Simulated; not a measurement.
# Vibrations at H_i in Cs2S (Pnma)

Aim: the vibrational modes that H_i brings to Cs2S (Pnma) at charge +1. Model: a cell of 48 host atoms with 1 H put in, relaxed beforehand.

Method: plane-wave PAW DFT, LDA; finite-displacement force constants among the atoms nearest to a defect, the others at rest.

### Step 1. Set-up

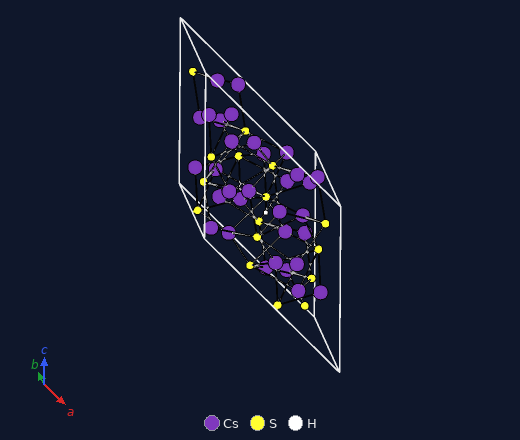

Start, viewed slightly off an axis; caesium purple, sulfur yellow, hydrogen white.

The cell holds 49 atoms: 32 Cs, 16 S and 1 H. Its edges and angles: a = 14.036 Å, b = 14.036 Å, c = 14.036 Å, α = 108.1°, β = 136.6°, γ = 87.9°. It derives from Cs2S (space group Pnma). Nearest the centre at fractional (0.257, 0.485, 0.478): S38 at 1.22 Å, H49 at 1.35 Å, Cs21 at 2.13 Å, Cs3 at 3.50 Å, Cs1 at 3.51 Å, Cs10 at 3.66 Å, Cs12 at 3.67 Å, S45 at 3.83 Å. The cell carries charge +1.

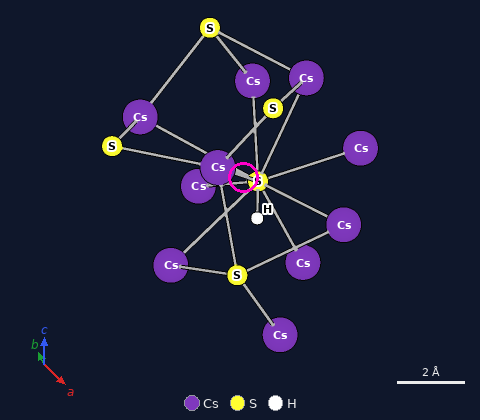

The atoms within 5 Å of the centre. A ring marks the centre wherever it is empty.

The cell's shortest repeat is 10.4 Å.

### Step 2. Vibrational modes, charge +1

Forces under small displacements give the force constants. A mode that lives on the defect needs only the atoms around it, at up to six displacements each.

The 5 atoms nearest to the defect's light atom are displaced in turn, the others stay at rest.

The input, phon.qp1/input.yaml:

```yaml
crystal:
  lattice:
    - [-8.24282101, 5.18628887, 10.1080325]
    - [8.24282101, -5.18628887, 10.1080325]
    - [8.24282101, 5.18628887, -10.1080325]
  atoms:
    - { symbol: Cs, position: [0.0113573373, 0.38908792726, 0.08309119744] }
    - { symbol: Cs, position: [0.03876561584, 0.90045061189, 0.61324448581] }
    - { symbol: Cs, position: [0.55478276925, 0.38907073213, 0.62648090597] }
    - { symbol: Cs, position: [0.53589287518, 0.90041288258, 0.11038411523] }
    - { symbol: Cs, position: [0.4581225932, 0.10054000336, 0.89119481053] }
    - { symbol: Cs, position: [0.4682553006, 0.60610978167, 0.38640843902] }
    - { symbol: Cs, position: [0.9590440864, 0.09838892668, 0.38788796435] }
    - { symbol: Cs, position: [0.96006360699, 0.60120009854, 0.88992127483] }
    - { symbol: Cs, position: [0.45549807294, 0.07467772957, 0.357038302] }
    - { symbol: Cs, position: [0.46843438199, 0.57244371603, 0.87511500267] }
    - { symbol: Cs, position: [0.96629672567, 0.07472454301, 0.86777700794] }
    - { symbol: Cs, position: [0.94613291946, 0.57240106585, 0.3528306096] }
    - { symbol: Cs, position: [0.03409447216, 0.42713648954, 0.64169819687] }
    - { symbol: Cs, position: [0.04234334357, 0.93658330936, 0.14293224027] }
    - { symbol: Cs, position: [0.5333401878, 0.4265099115, 0.14203966114] }
    - { symbol: Cs, position: [0.5406679904, 0.93300154668, 0.64085397099] }
    - { symbol: Cs, position: [0.33784325396, 0.14277754558, 0.55635977199] }
    - { symbol: Cs, position: [0.33359010859, 0.64197370898, 0.04890222791] }
    - { symbol: Cs, position: [0.83505891997, 0.14270408666, 0.05346810651] }
    - { symbol: Cs, position: [0.84182161344, 0.64207191971, 0.55723095117] }
    - { symbol: Cs, position: [0.15228247262, 0.36233720852, 0.4588104777] }
    - { symbol: Cs, position: [0.16023068661, 0.85419207089, 0.94267959535] }
    - { symbol: Cs, position: [0.65716211306, 0.35912232554, 0.95070672049] }
    - { symbol: Cs, position: [0.66109272311, 0.86211279715, 0.44972461576] }
    - { symbol: Cs, position: [0.15992701284, 0.21431362085, 0.80598035293] }
    - { symbol: Cs, position: [0.15797215141, 0.71554173077, 0.29672046886] }
    - { symbol: Cs, position: [0.65702700796, 0.21428236528, 0.30311582117] }
    - { symbol: Cs, position: [0.66743027603, 0.71555790724, 0.80612444633] }
    - { symbol: Cs, position: [0.33840378059, 0.29002671268, 0.20036604435] }
    - { symbol: Cs, position: [0.3382286166, 0.78177179165, 0.69226621385] }
    - { symbol: Cs, position: [0.83913775264, 0.28199313442, 0.69156145] }
    - { symbol: Cs, position: [0.83633126346, 0.79008360895, 0.20252024793] }
    - { symbol: S, position: [0.17865841303, 0.43799909853, 0.00573493606] }
    - { symbol: S, position: [0.1836491395, 0.9324423666, 0.50462162908] }
    - { symbol: S, position: [0.68100352361, 0.43802136721, 0.50804906551] }
    - { symbol: S, position: [0.67655433099, 0.93242003897, -0.0024533647] }
    - { symbol: S, position: [0.31417051115, 0.06506313671, 0.99961646759] }
    - { symbol: S, position: [0.31578883595, 0.55694051186, 0.48972223364] }
    - { symbol: S, position: [0.81786856456, 0.06321855924, 0.4940830595] }
    - { symbol: S, position: [0.8156807202, 0.56835643441, 1.0011880146] }
    - { symbol: S, position: [0.31695635295, 0.32066116667, 0.75862790367] }
    - { symbol: S, position: [0.31539222016, 0.82430550036, 0.25221797708] }
    - { symbol: S, position: [0.81076170783, 0.32055003736, 0.25239803421] }
    - { symbol: S, position: [0.82083652889, 0.82444046585, 0.75771266351] }
    - { symbol: S, position: [0.18530252216, 0.1981768741, 0.26154990245] }
    - { symbol: S, position: [0.18267662795, 0.67427824296, 0.74033764178] }
    - { symbol: S, position: [0.68354179221, 0.18422748694, 0.74924724247] }
    - { symbol: S, position: [0.67738629013, 0.67743654999, 0.24886653401] }
    - { symbol: H, position: [0.29529789125, 0.4574848627, 0.41091069676] }
  host:
    repeats: [1, 1, 1]
    atoms:
      - { symbol: Cs, position: [0.03741268, 0.39768655, 0.11027387] }
      - { symbol: Cs, position: [0.03741268, 0.89768655, 0.61027387] }
      # ... 46 more atoms of the perfect host
total_charge: 1
basis:
  ecutwfc: 420
  xc_grid: 2
hamiltonian:
  xc: lda
kpoints:
  mp_grid: { grid: [1, 1, 1] }
scf:
  occupations: { method: fermi_dirac, width: 0.01 }
  max_iter: 80
output: {}
checkpoint:
  read: "../qp1.relax_smeared.run"
  write: "../phon.qp1.run"
  compress: false
  write_wavefunctions: false
  write_every: 100000
phonons:
  supercell: [1, 1, 1]
  displaced_sites: [0, 2, 20, 37, 48]
```

Run with:

```
dft run input.yaml --threads 4 --pin off --max-ram 7536MiB --backend cpu --events-out ev --progress --plain --runs-dir out
```

Numbers of over 12 decimals in the logs are rounded to 6 here.

The log of the run:

```text
[... repeated set-up lines and file paths are left out, and long positions are rounded to six places ...]
Engine: dft, x86_64-unknown-linux-gnu
Pseudopotentials: kind: paw
Pseudopotential: Cs, paw, valence charge 9, recommended cutoff 420 eV (normal), Cs.paw
Pseudopotential: S, paw, valence charge 6, recommended cutoff 420 eV (normal), S.paw
Pseudopotential: H, paw, valence charge 1, recommended cutoff 420 eV (normal), H.paw
Functional definition: SPW92
  exchange = slater_x
  correlation = pw_c
Crystal: 49 atoms, lattice volume = 1728.459 Å³
Basis set: ecut = 420 eV, 33831 PW (Γ), exchange–correlation on 192×192×192 points (8 copies of the dense FFT grid, shifted against one another)
Bands: 241, of which v1, the nominal top of the filled ones, is band 192 counted from 1 (191 counted from 0)
Symmetry: 1 space group operations
k-points: 1
Non-local potential: Cs, projectors of the file, l = 0: 3, l = 1: 2, l = 2: 2, l = 3: 2
Non-local potential: S, projectors of the file, l = 0: 2, l = 1: 2, l = 2: 2
Non-local potential: H, projectors of the file, l = 0: 2, l = 1: 1
PAW form: soft (Blöchl's): semilocal exchange-correlation on the pseudo side does not see the compensation charge
PAW frozen core: Cs, regenerated for the run's functional, and the local potential with it (the file was generated under x = pbe(κ = 0.804, μ = 0.219515), c = pbe(β = 0.066725))
PAW frozen core: S, regenerated for the run's functional, and the local potential with it (the file was generated under x = pbe(κ = 0.804, μ = 0.219515), c = pbe(β = 0.066725))
PAW one-centre angular grid: Cs, 194 points (default); XC on 64 Gauss nodes
PAW one-centre angular grid: S, 110 points (default); XC on 64 Gauss nodes
PAW one-centre angular grid: H, 110 points (default); XC on 64 Gauss nodes
Initial density: read from a saved state, or passed on in memory by an earlier SCF of this step, an earlier step, the calling program or the single point that the run made first
Initial wavefunctions: those read from a saved state, or passed on in memory by an earlier step or the calling program
Functional: x = slater, c = lda
iter 1 solved again at ethr=6.33e-12 eV; its pass at ethr=3.10e-3 eV (dr2=2.43e-8 eV) is discarded
SCF iter   1: F=—  HF=-190144.537777 eV  |F-HF|=—  |Δ(HF+E_count)|=         —  Δρ=9.31e-7  dr2=2.43e-8  ethr=6.33e-12  ⟨swp⟩=3.0  Hψ=676  notcnv=0
preconditioner: auto → Resta (q_TF=auto, 2.123 Å⁻¹)  ε∞=3.6  [insulator: Δε(μ)=2.147 eV  Ē_g=9.826 eV  σ=0.010 eV  W_gap=1.00  n_scr=284 (ndim 8)  ℏωp=16.0 eV  f_vac=0.000  D(μ)=0.00/eV (n_scr^D=0)  ε∞_Penn≈3.6]
SCF iter   2: F=—  HF=-190144.537777 eV  |F-HF|=—  |Δ(HF+E_count)|=   1.11e-9  Δρ=5.20e-7  dr2=8.11e-9  ethr=6.32e-12  ⟨swp⟩=2.0  Hψ=282  notcnv=0
SCF iter   3: F=—  HF=-190144.537777 eV  |F-HF|=—  |Δ(HF+E_count)|=  8.15e-10  Δρ=1.85e-7  dr2=1.23e-9  ethr=2.11e-12  ⟨swp⟩=2.0  Hψ=370  notcnv=0
SCF iter   4: F=-190144.537777 eV  HF=-190144.537777 eV  |F-HF|=5.82e-11  |Δ(HF+E_count)|=  2.91e-11  Δρ=3.58e-8  dr2=2.80e-11  ethr=1.00e-12  ⟨swp⟩=4.0  Hψ=918  notcnv=0
SCF 1 converged in 4 iterations: F = -190144.537777 eV  dr2 = 2.80e-11
[...]
SCF 2 converged in 7 iterations: F = -190144.537773 eV  dr2 = 2.29e-12
[...]
SCF 3 converged in 4 iterations: F = -190144.537771 eV  dr2 = 6.70e-13
[...]
SCF 4 converged in 7 iterations: F = -190144.537769 eV  dr2 = 1.34e-12
[...]
SCF 5 converged in 4 iterations: F = -190144.537773 eV  dr2 = 7.03e-13
[...]
SCF 6 converged in 7 iterations: F = -190144.537774 eV  dr2 = 1.46e-12
[...]
SCF 7 converged in 4 iterations: F = -190144.537769 eV  dr2 = 7.67e-13
[...]
SCF 8 converged in 7 iterations: F = -190144.537770 eV  dr2 = 2.45e-12
[...]
SCF 9 converged in 4 iterations: F = -190144.537771 eV  dr2 = 7.05e-13
[...]
SCF 10 converged in 7 iterations: F = -190144.537768 eV  dr2 = 1.45e-12
[...]
SCF 11 converged in 4 iterations: F = -190144.537768 eV  dr2 = 8.08e-13
[...]
SCF 12 converged in 7 iterations: F = -190144.537766 eV  dr2 = 1.61e-12
[...]
SCF 13 converged in 4 iterations: F = -190144.537768 eV  dr2 = 8.16e-13
[...]
SCF 14 converged in 8 iterations: F = -190144.537720 eV  dr2 = 6.81e-13
[...]
SCF 27 converged in 4 iterations: F = -190144.537770 eV  dr2 = 7.23e-13
[...]
SCF 28 converged in 7 iterations: F = -190144.537769 eV  dr2 = 1.38e-12
[...]
SCF 29 converged in 4 iterations: F = -190144.537773 eV  dr2 = 6.11e-13
[...]
SCF 30 converged in 7 iterations: F = -190144.537774 eV  dr2 = 1.60e-12
[...]
SCF 31 converged in 4 iterations: F = -190144.537769 eV  dr2 = 7.98e-13
SCF converged after 4 iterations
Free energy (F): -190144.537777 eV
Harris-Foulkes:  -190144.537777 eV  (|F-HF|=5.82e-11)
Internal energy: -190144.537777 eV  (E = F + TS)
E sigma→0 (E₀):  -190144.537777 eV
Fermi energy:    6.819093 eV
--- Per-component energies (eV) ---
  E_band       = -1087.237263
  E_kinetic    = 6329.511094
  E_local      = -8018.078948  (includes V_loc(G=0)·N_el)
  E_nonlocal   = 1515.470680
  E_hartree    = 2713.996671
  E_xc         = -7112.705316
  E_vxc        = -5512.095490  (∫ρ·V_xc dr)
  E_paw        = -165994.482782  (= ΣΔE_a)
  E_vpaw       = -830.036810  (= ΣTr[D̂ρ^β])
  E_aug_tail   = -0.001143  (compensation charges beyond the density's cutoff)
  E_ewald      = -19589.356994
  E_core_change = 11.108961  (= ΣΔE_core)
  E_smearing   = -0.000000  (= −TS)
  E_closure    = -0.000000  (closes the sum)
  E_deformation_potential = 13.676452  (in the stress; not in F)
  Σ components = -190144.537777   (vs F -190144.537777, Δ=0.00e0)
--- Forces (eV/Å), atoms counted from 1 ---
  atom   1  Cs     0.00035912    -0.00086550     0.00090659
  atom   2  Cs    -0.00046860     0.00042939     0.00017223
  atom   3  Cs     0.00081169    -0.00092870     0.00107780
  [... 6 atoms left out ...]
  atom  10  Cs    -0.00046852    -0.00153263     0.00025567
  [... 1 atom left out ...]
  atom  12  Cs    -0.00025821     0.00058095     0.00007548
  [... 8 atoms left out ...]
  atom  21  Cs    -0.00032094    -0.00000516    -0.00032875
  [... 6 atoms left out ...]
  atom  28  Cs    -0.00020511     0.00066568    -0.00239109
  [... 1 atom left out ...]
  atom  30  Cs    -0.00005085     0.00012302    -0.00166251
  [... 7 atoms left out ...]
  atom  38  S     -0.00065265     0.00024445    -0.00368153
  [... 6 atoms left out ...]
  atom  45  S      0.00091587    -0.00015269    -0.00225026
  [... 3 atoms left out ...]
  atom  49  H      0.00230272     0.00015738     0.00326407
  max |Σ_I F_I| component: 1.30e-6 eV/Å
--- Band table (eV) ---
  k-point 0: bands = ["-15.8111", "-15.7461", "-15.6957", "-15.6801", [... 233 left out ...] "10.1678", "10.2018", "10.2284", "10.2307"]
--- Phonons: 30 displaced members + reference (amplitude 0.0025 Å, Σ member SCF iterations 166) ---
  symmetry images taken by strict's conditions (phonons.symmetry_images: auto; settled by no image being taken that strict refuses)
  force constants formed among 5 of 49 sites (Cs 0, Cs 2, Cs 20, S 37, H 48); the other 44 at rest. The modes move the named sites alone.
  the frequencies, the zero-point energy and the sums are of the block with the acoustic sum rule laid on its rows. Row sums over every site: 5.3e-5 eV/Å² at the most
  transpose residual: 1.6e-4 eV/Å²
  largest component of a force at the reference: 3.7e-3 eV/Å on a named site, 4.4e-3 eV/Å on a site at rest
  frequencies among the named sites at Γ of the cell (cm⁻¹): 47.71 48.64 52.18 58.05 60.39 60.43 64.68 70.75 74.93 99.68 112.76 152.30 378.34 467.98 2468.73
  unstable modes among the named sites: 0
  frequencies as built, with no sum rule (cm⁻¹): 47.71 48.64 52.18 58.05 60.39 60.43 64.68 70.75 74.93 99.68 112.76 152.30 378.33 467.98 2468.73
  zero-point energy: 0.261455 eV/cell   skipped modes (ω ≤ 0): 0
  not written: the harmonic force-constant file, the file of eigenvectors (these modes' are written with the force constants), the density of states and the dispersion, which are of every site
```

Run time: 3.3 min. Hardware: 4 threads of Intel Xeon Platinum 8375C at 2.90GHz (Ice Lake), shared host; peak memory 1.8 GiB.

Reading the cycles: dr2 is the Hartree energy of the density residual (eV), the measure of convergence; HF is the Harris–Foulkes estimate of the energy, which meets the free energy F at convergence.

Frequencies (cm⁻¹): 48, 49, 52, 58, 60, 60, 65, 71, 75, 100, 113, 152, 378, 468, 2469.

The highest modes, neighbours within 0.3 cm⁻¹ together, with the atoms that hold the largest share of the mass-weighted motion:

```csv
mode (cm⁻¹),modes,mostly on,share
2469,1,H49,0.97
468,1,H49,1.00
378,1,H49,0.98
152,1,S38,0.89
113,1,S38,0.99
100,1,S38,0.94
75,1,Cs21,0.96
71,1,Cs21,0.81
65,1,3 Cs atoms,1.00
60,2,3 Cs atoms,0.99
58,1,3 Cs atoms,0.94
```

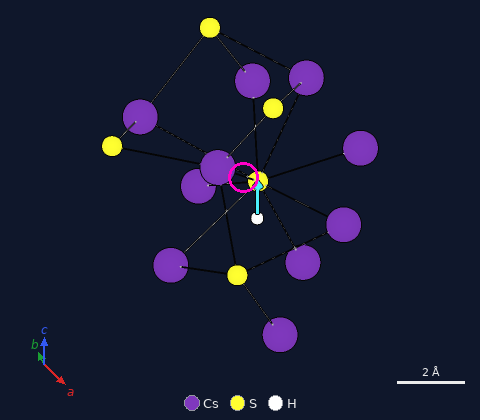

Displacements in the mode at 2469 cm⁻¹; arrows are exaggerated. A ring marks the centre wherever it is empty.

The same force constants with one atom's mass changed (harmonic; one of equivalent atoms and modes; a selection: the three modes with most weight on each atom were tried, and rows pass where the shift fits the atom's share). 0.113 u is the muon, whose zero-point motion makes the harmonic value poor.

```csv
atom,mass (u),new mass (u),mode (cm⁻¹),with the new mass (cm⁻¹),old over new
H49,1.008,0.113,2469,7258,0.340
H49,1.008,0.113,468,1393,0.336
H49,1.008,0.113,378,1119,0.338
H49,1.008,2.014,2469,1774,1.392
H49,1.008,2.014,468,332,1.411
H49,1.008,2.014,378,271,1.398
H49,1.008,3.016,2469,1471,1.678
H49,1.008,3.016,468,272,1.723
H49,1.008,3.016,378,224,1.687
S38,32.060,33.968,152,148,1.026
S38,32.060,33.968,113,110,1.029
S38,32.060,33.968,100,97,1.028
```

### Step 3. What came out

* atoms displaced: 5
* highest modes: 2469, 468, 378, 152 cm⁻¹
* highest mode lies on: H49, share 0.97

In words: The highest mode among the displaced atoms lies at 2469 cm⁻¹, with a share of 0.97 on H49. More than 3 % above the host's highest zone-centre mode (216 cm⁻¹, from a linear-response run of the host's unit cell, which may be at another functional or a lower cutoff, so it is good to some per cent) lie 2469 cm⁻¹ (H49), 468 cm⁻¹ (H49), 378 cm⁻¹ (H49). A mode above the host's spectrum can't spread into the crystal, and holding atoms can only lower the highest mode, so that one is local unless the host has higher modes off the zone centre. In the relaxed cell the nearest neighbours of H49 are S38 at 1.37 Å, Cs1 at 2.98 Å and Cs3 at 2.98 Å. Deuterium moves the 2469 cm⁻¹ mode to 1774 cm⁻¹, a ratio of 1.392 against √2 = 1.414 for a hydrogen on a fixed wall. These values are harmonic: anharmonicity lowers a free stretch of hydrogen by some per cent, and for hydrogen in a short hydrogen bond or a bridge it is much larger. Limits: harmonic modes at zero temperature, the far atoms held, one cell of 49 atoms sampled at the zone centre, and LDA's own bond lengths, which move frequencies by a few per cent.

[Logs are printed without paths, hosts, clocks, repeated set-up lines and the standing remarks that a program may print on its own settings, such as how far it seeks lower states.]

[Hosts, paths, dates, database ids (printed as entryN), source tags and the programs' standing remarks are cut or masked in the printed files.]

[For some hosts the program warned that the k-mesh of the response run may be too coarse for force constants and the static dielectric constant; such warnings are not shown here.]
